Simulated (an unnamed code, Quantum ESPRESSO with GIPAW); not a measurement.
# BaYF5: NMR parameters from first principles

What would the 19F NMR spectrum of BaYF5 look like, and which site gives which line?

Calculated with Quantum ESPRESSO with GIPAW 8.0dev (patched build); DFT, PBE, plane-wave PAW (pslibrary 1.0.0 recipes), scalar-relativistic, GIPAW; a patched development version of the program.

## Step 1: The structure

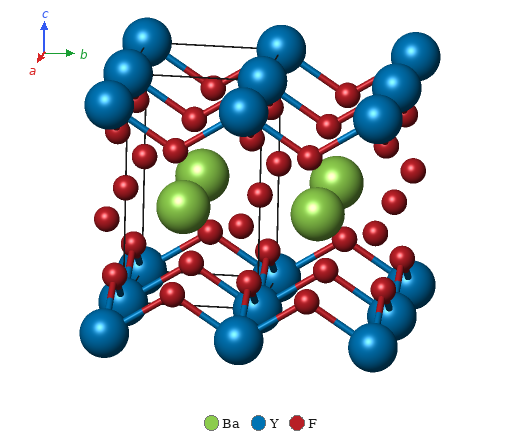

Start, viewed slightly off an axis; barium green, yttrium blue, fluorine red. 2×2×1 cells are drawn. Some periodic images of atoms are drawn too.

The cell is a computed entry of the Materials Project; it need not be the form that is stable at ambient conditions.

This structure had its atoms relaxed beforehand (DFT, PBE, plane-wave PAW, default files (PAW set soft_2), scalar-relativistic, the unnamed code), starting from the database entry, since shieldings follow bond lengths closely.

## Step 2: Self-consistent run

GIPAW is a response on top of the ground state, so the wavefunctions come first. Their errors pass straight into the induced current, hence the tight threshold. No empty states are asked for: the response is solved without them. The mesh has a spacing of 0.47 Å⁻¹ at most. The PAW files were made with ld1.x from the pslibrary 1.0.0 recipes, with GIPAW reconstruction switched on.

scf.in reads:

```
&control
  calculation = 'scf'
  prefix = 'x'
  outdir = './tmp/'
  pseudo_dir = './'
/
&system
  ibrav = 0
  nat = 7
  ntyp = 3
  ecutwfc = 55
  ecutrho = 330
  nbnd = 28
/
&electrons
  conv_thr = 1.0d-10
  mixing_beta = 0.7
  electron_maxstep = 100
/
ATOMIC_SPECIES
  Ba 137.327 Ba.pbe-spn-kjpaw_psl.1.0.0-gipaw.UPF
  Y 88.906 Y.pbe-spn-kjpaw_psl.1.0.0-gipaw.UPF
  F 18.998 F.pbe-n-kjpaw_psl.1.0.0-gipaw.UPF
CELL_PARAMETERS angstrom
  3.90673800 0.00000000 0.00000000
  0.00000000 3.90673800 0.00000000
  0.00000000 0.00000000 6.76397700
ATOMIC_POSITIONS crystal
  Ba 0.50000000 0.50000000 0.50000000
  Y 0.00000000 -0.00000000 0.00000000
  F 0.00000000 -0.00000000 0.50000000
  F -0.00000000 0.50000000 0.18477297
  F -0.00000000 0.50000000 0.81522703
  F 0.50000000 -0.00000000 0.18477297
  F 0.50000000 -0.00000000 0.81522703
K_POINTS automatic
  4 4 2 1 1 1
```

On the command line:

```
$ mpirun -np 4 pw.x -nk 4 -in scf.in > scf.out
```

The program printed:

```text
[...]
as large as its charge; the limit is 4.5
     Functions over the limit replaced by smooth ones with the moment of the charge, as mend_augmentation asks: 4
     This moves results (see INPUT_PW). Waves and levels in the save fit builds from 8.0dev_s219 on
     using ibrav=0 with symmetry is DISCOURAGED, use correct ibrav instead

     suboptimal parallelization: some nodes have no k-points

     bravais-lattice index     =            0
     lattice parameter (alat)  =       7.3827  a.u.
     unit-cell volume          =     696.6703 (a.u.)^3
     number of atoms/cell      =            7
     number of atomic types    =            3
     number of electrons       =        56.00
     number of Kohn-Sham states=           28
     kinetic-energy cutoff     =      55.0000  Ry
     charge density cutoff     =     330.0000  Ry
     scf convergence threshold =      1.0E-10
     mixing beta               =       0.7000
     number of iterations used =            8  plain     mixing
     Exchange-correlation= SLA-PW-PBX-PBC
                           (   1   4   3   4   0   0   0)
[...]
Ba               10.00   137.32700     Ba( 1.00)
     Y                11.00    88.90600     Y ( 1.00)
     F                 7.00    18.99800     F ( 1.00)

     16 Sym. Ops., with inversion, found
[...]
number of k points=     3
[...]
Dense  grid:    70561 G-vectors     FFT dimensions: (  45,  45,  75)

     Smooth grid:    38313 G-vectors     FFT dimensions: (  36,  36,  64)

     Check: negative core charge=   -0.000003

     Initial potential from superposition of free atoms

     starting charge      55.9789, renormalised to      56.0000
     Starting wfcs are   38 randomized atomic wfcs

     Self-consistent Calculation

     iteration #  1     ecut=    55.00 Ry     beta= 0.70
     Davidson diagonalization with overlap
     ethr =  1.00E-02,  avg # of iterations =  1.0

     total energy              =   -1016.36392991 Ry
     estimated scf accuracy    <       1.00857280 Ry

     iteration #  2     ecut=    55.00 Ry     beta= 0.70
     Davidson diagonalization with overlap
     ethr =  1.80E-03,  avg # of iterations =  4.7

     total energy              =   -1016.62728943 Ry
     estimated scf accuracy    <       1.24267287 Ry

     iteration #  3     ecut=    55.00 Ry     beta= 0.70
     Davidson diagonalization with overlap
     ethr =  1.80E-03,  avg # of iterations =  2.0

     total energy              =   -1016.85439171 Ry
     estimated scf accuracy    <       0.01017636 Ry

[...]
total energy              =   -1016.86869145 Ry
[...]
iteration # 13     ecut=    55.00 Ry     beta= 0.70
     Davidson diagonalization with overlap
     ethr =  1.21E-11,  avg # of iterations =  3.0

     total energy              =   -1016.86869145 Ry
     estimated scf accuracy    <          4.3E-10 Ry

     iteration # 14     ecut=    55.00 Ry     beta= 0.70
     Davidson diagonalization with overlap
     ethr =  7.74E-13,  avg # of iterations =  3.3

     End of self-consistent calculation
     [one-electron energies left out]

!    total energy              =   -1016.86869145 Ry
     total all-electron energy =    -24042.148534 Ry
     estimated scf accuracy    <          1.8E-11 Ry

     The total energy is the sum of the following terms:
     one-electron contribution =    -122.75227621 Ry
     hartree contribution      =      98.55260393 Ry
     xc contribution           =     -86.53305197 Ry
     ewald contribution        =    -274.34206564 Ry
     one-center paw contrib.   =    -631.79390155 Ry

     convergence has been achieved in  14 iterations
[...]
JOB DONE.
```

It took 17 s on 4 MPI ranks of Arm Neoverse V1, shared host; peak memory 0.68 GiB; 67 s of CPU time.

It converged in 14 cycles to an estimated accuracy of 2e-11 Ry, on 3 irreducible k-points.

## Step 3: Shieldings

The job finds the current that a weak uniform field induces (applied as a long wave, q_gipaw) and the field that this current makes at each nucleus. On atoms with p or d valence electrons much of the paramagnetic part arises close to the nucleus, where the PAW partial waves rebuild the true states. pawproj makes the reconstruction use the PAW data sets' own projectors.

nmr.in reads:

```
&inputgipaw
  job = 'nmr'
  prefix = 'x'
  tmp_dir = './tmp/'
  restart_mode = 'from_scratch'
  verbosity = 'low'
  q_gipaw = 0.01
  spline_ps = .true.
  conv_threshold = 1.0d-14
  use_nmr_macroscopic_shape = .true.
  pawproj(1) = .true.
  pawproj(2) = .true.
  pawproj(3) = .true.
/
```

On the command line:

```
$ mpirun -np 4 gipaw.x -in nmr.in > nmr.out
```

The program printed:

```text
[banner, memory and clock lines left out]
[a note of our patched build left out]

     Parallelizing q-star over 1 images

     IMPORTANT: XC functional enforced from input :
     Exchange-correlation= PBE
                           (   1   4   3   4   0   0   0)
     Any further DFT definition will be discarded
     Please, verify this is what you really want

     In Ba.pbe-spn-kjpaw_psl.1.0.0-gipaw.UPF the largest augmentation function (projectors 4 and 5, L = 2) is 15.9 times
     as large as its charge; the limit is 4.5
     Functions over the limit replaced by smooth ones with the moment of the charge, as in the saved run: 4

     Check: negative core charge=   -0.000003
[...]
projs nearly linearly dependent: l=0  n1,n2= 1, 2  s=  0.99046270
[...]
projs nearly linearly dependent: l=0  n1,n2= 1, 2  s=  0.99281436
[...]
alpha_pv=     78.8655 eV

     spline_ps is .false., expect some extrapolation errors

     q-space interpolation up to    66.00 Rydberg

     GIPAW job: nmr
     NMR macroscopic correction: yes
             0.6667          0.0000          0.0000
             0.0000          0.6667          0.0000
             0.0000          0.0000          0.6667
[...]
Computing the magnetic susceptibility     isolve=0    ethr=  0.1000E-13
     Starting from scratch
     k-point #    1 of     3      pool #  1    cpu time:       1.5
[...]
End of magnetic susceptibility calculation

     f-sum rule (1st term):
           -53.8282          0.0000          0.0000
             0.0000        -53.8282          0.0000
             0.0000          0.0000        -53.8079

     f-sum rule (2nd term):
            -1.6284          0.0000          0.0000
             0.0000         -1.6284          0.0000
             0.0000          0.0000         -1.6379

     f-sum rule (should be   -55.4415):
           -55.4566          0.0000          0.0000
             0.0000        -55.4566          0.0000
             0.0000          0.0000        -55.4458

[... susceptibilities left out ...]
     Contributions to the NMR chemical shifts: -------------------------------

     Macroscopic shape contribution in ppm:                    8.93
             9.0247         -0.0000         -0.0000
            -0.0000          9.0247         -0.0000
            -0.0000         -0.0000          8.7339

     Core contribution in ppm:

     Atom  1  Ba  pos: (  0.500000  0.500000  0.865681)  core sigma:        6129.78
     Atom  2  Y   pos: (  0.000000  0.000000  0.000000)  core sigma:        3554.39
     Atom  3  F   pos: (  0.000000  0.000000  0.865681)  core sigma:         306.42
     Atom  4  F   pos: (  0.000000  0.500000  0.319909)  core sigma:         306.42
     Atom  5  F   pos: (  0.000000  0.500000  1.411453)  core sigma:         306.42
     Atom  6  F   pos: (  0.500000  0.000000  0.319909)  core sigma:         306.42
     Atom  7  F   pos: (  0.500000  0.000000  1.411453)  core sigma:         306.42

     Bare contribution in ppm:

     Atom  1  Ba  pos: (  0.500000  0.500000  0.865681)  bare sigma:         107.80
[...]
Atom  2  Y   pos: (  0.000000  0.000000  0.000000)  bare sigma:          81.31
[...]
Atom  3  F   pos: (  0.000000  0.000000  0.865681)  bare sigma:          62.31
[...]
Atom  4  F   pos: (  0.000000  0.500000  0.319909)  bare sigma:          63.66
[...]
Atom  5  F   pos: (  0.000000  0.500000  1.411453)  bare sigma:          63.66
[...]
Atom  6  F   pos: (  0.500000  0.000000  0.319909)  bare sigma:          63.66
[...]
Atom  7  F   pos: (  0.500000  0.000000  1.411453)  bare sigma:          63.66
[...]
Diamagnetic contribution in ppm:

     Atom  1  Ba  pos: (  0.500000  0.500000  0.865681)  dia sigma:         -38.67
[...]
Atom  2  Y   pos: (  0.000000  0.000000  0.000000)  dia sigma:         -28.68
[...]
Atom  3  F   pos: (  0.000000  0.000000  0.865681)  dia sigma:          42.85
[...]
Atom  4  F   pos: (  0.000000  0.500000  0.319909)  dia sigma:          43.05
[...]
Atom  5  F   pos: (  0.000000  0.500000  1.411453)  dia sigma:          43.05
[...]
Atom  6  F   pos: (  0.500000  0.000000  0.319909)  dia sigma:          43.05
[...]
Atom  7  F   pos: (  0.500000  0.000000  1.411453)  dia sigma:          43.05
[...]
Paramagnetic contribution in ppm:

     Atom  1  Ba  pos: (  0.500000  0.500000  0.865681)  para sigma:       -3226.90
[...]
Atom  2  Y   pos: (  0.000000  0.000000  0.000000)  para sigma:       -1811.39
[...]
Atom  3  F   pos: (  0.000000  0.000000  0.865681)  para sigma:          51.57
[...]
Atom  4  F   pos: (  0.000000  0.500000  0.319909)  para sigma:          54.26
[...]
Atom  5  F   pos: (  0.000000  0.500000  1.411453)  para sigma:          54.26
[...]
Atom  6  F   pos: (  0.500000  0.000000  0.319909)  para sigma:          54.26
[...]
Atom  7  F   pos: (  0.500000  0.000000  1.411453)  para sigma:          54.26
[...]
Paramagnetic US occ-occ contribution in ppm:

     Atom  1  Ba  pos: (  0.500000  0.500000  0.865681)  para_oo sigma:          -8.99
[...]
Atom  2  Y   pos: (  0.000000  0.000000  0.000000)  para_oo sigma:          -9.52
[...]
Atom  3  F   pos: (  0.000000  0.000000  0.865681)  para_oo sigma:           1.02
[...]
Atom  4  F   pos: (  0.000000  0.500000  0.319909)  para_oo sigma:           0.42
[...]
Atom  5  F   pos: (  0.000000  0.500000  1.411453)  para_oo sigma:           0.42
[...]
Atom  6  F   pos: (  0.500000  0.000000  0.319909)  para_oo sigma:           0.42
[...]
Atom  7  F   pos: (  0.500000  0.000000  1.411453)  para_oo sigma:           0.42
[...]
Paramagnetic US L_R Q_R contribution in ppm:

     Atom  1  Ba  pos: (  0.500000  0.500000  0.865681)  para_lq sigma:        2395.20
[...]
Atom  2  Y   pos: (  0.000000  0.000000  0.000000)  para_lq sigma:         911.41
[...]
Atom  3  F   pos: (  0.000000  0.000000  0.865681)  para_lq sigma:        -312.52
[...]
Atom  4  F   pos: (  0.000000  0.500000  0.319909)  para_lq sigma:        -307.67
[...]
Atom  5  F   pos: (  0.000000  0.500000  1.411453)  para_lq sigma:        -307.67
[...]
Atom  6  F   pos: (  0.500000  0.000000  0.319909)  para_lq sigma:        -307.67
[...]
Atom  7  F   pos: (  0.500000  0.000000  1.411453)  para_lq sigma:        -307.67
[...]
Total NMR chemical shifts in ppm: ---------------------------------------
     (adopting the Simpson convention for anisotropy and asymmetry)-----------

     Atom  1  Ba  pos: (  0.500000  0.500000  0.865681)  Total sigma:        5367.16
          5423.2237          0.0000         -0.0000
            -0.0000       5423.2237         -0.0000
            -0.0000          0.0000       5255.0186

     Ba      1    anisotropy:   -168.21    eta:    0.0000
[...]
Atom  2  Y   pos: (  0.000000  0.000000  0.000000)  Total sigma:        2706.46
          2742.7703         -0.0000          0.0000
             0.0000       2742.7703         -0.0000
             0.0000          0.0000       2633.8266

     Y       2    anisotropy:   -108.94    eta:    0.0000
[...]
Atom  3  F   pos: (  0.000000  0.000000  0.865681)  Total sigma:         160.57
           217.1977          0.0000         -0.0000
             0.0000        217.1977         -0.0000
            -0.0000          0.0000         47.3250

     F       3    anisotropy:   -169.87    eta:    0.0000
[...]
Atom  4  F   pos: (  0.000000  0.500000  0.319909)  Total sigma:         169.07
           132.5908         -0.0000          0.0000
             0.0000        206.8494          0.0000
             0.0000          0.0000        167.7624

     F       4    anisotropy:     56.67    eta:    0.9309
[...]
Atom  5  F   pos: (  0.000000  0.500000  1.411453)  Total sigma:         169.07
[... its tensor is left out ...]
     Atom  6  F   pos: (  0.500000  0.000000  0.319909)  Total sigma:         169.07
[... its tensor is left out ...]
     Atom  7  F   pos: (  0.500000  0.000000  1.411453)  Total sigma:         169.07
[... its tensor is left out ...]
```

Wall time 65 s (4 MPI ranks); peak memory 0.46 GiB; 4.3 min of CPU time.

The f-sum rule is met to 0.015 of 55.4 (0.03 %). Converged shieldings require that this miss be small, but a small miss does not prove them. This build smooths some augmentation functions of the files as it reads them, which, it says, moves results; by how much was not measured here.

From the symmetric part of each tensor, with principal values σ11 ≤ σ22 ≤ σ33: σ_iso is their mean, the span is σ33 − σ11 and the skew 3(σ_iso − σ22)/span. (gipaw.x prints an anisotropy in another convention.)

```csv
site,atom no.,atoms in cell,σ_iso (ppm),span (ppm),skew
Ba,1,1,5358,168,-1.00
Y,2,1,2697.5,108.6,-1.00
F(1),3,1,151.6,169.6,-1.00
F(2),4,4,160.1,74.3,0.04
```

The printed totals hold a macroscopic shape term of 8.9 ppm, which is taken off the shieldings here and below (some reference lines add a sphere's term back, as they say). It is the term of a spherical sample, from the valence susceptibility, a rough estimate, since the susceptibility converges slowly and lacks part of the PAW terms. Differences within the crystal don't depend on it, but shieldings of different compounds can't be compared to better than a few ppm without it.

An axis of order three or more runs through Ba, Y and F(1), so two principal values coincide and the skew is ±1. In this run the largest span is that of F(1) (site symmetry 4/mmm), with principal values 38.6, 208.2 and 208.2 ppm.

(Part 1 of 2 ends here.)

[Banner, clock, file and message-heading lines were taken out of the pw.x and gipaw.x logs.]

[Logs are printed without paths, hosts, clocks, repeated set-up lines and the standing remarks that a program may print on its own settings, such as how far it seeks lower states.]

[Hosts, paths, dates, database ids (printed as entryN), source tags and the programs' standing remarks are cut or masked in the printed files.]

[Where no reference line passes its bar on scatter, no shift is given, so a measured shift of this compound may stand uncompared.]
